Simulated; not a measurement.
# Relaxation around Ru on the Si site in SiO₂

Ru on the Si site in SiO₂, a crystal with space group P3₁21: neutral, in a supercell of 72 atoms whose total spin moment was set to 2 μB. The atoms were relaxed with r²SCAN.

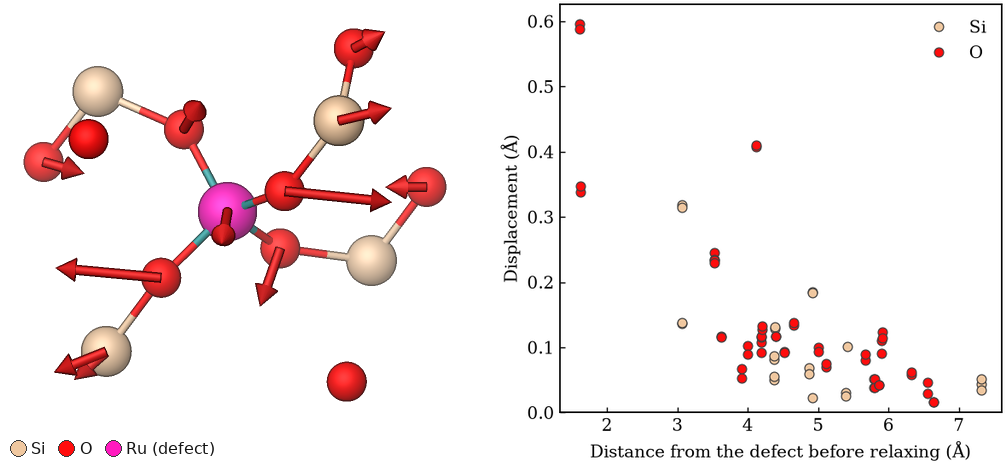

Left: the surroundings of the defect before relaxing, with arrows 3 times as long as the displacements. Right: how far each other atom moves.

The nearest neighbours of the Ru atom are four O. Their distance from it grows from 1.61 to 1.88 Å on average. Most of their motion is sideways. Ru itself leaves the site's centre by 0.43 Å. The largest displacement of another atom is 0.60 Å; beyond 4.9 Å, half the shortest distance between a defect and its periodic image, no atom moves by more than 0.19 Å.

Cost of the run (relaxation of atoms, r2SCAN, spin-polarised, Si23RuO48, 72 atoms, k-mesh 1×1×1, cutoff 500 eV): 14 min of wall time on 4 threads of Arm Neoverse V1, shared host.
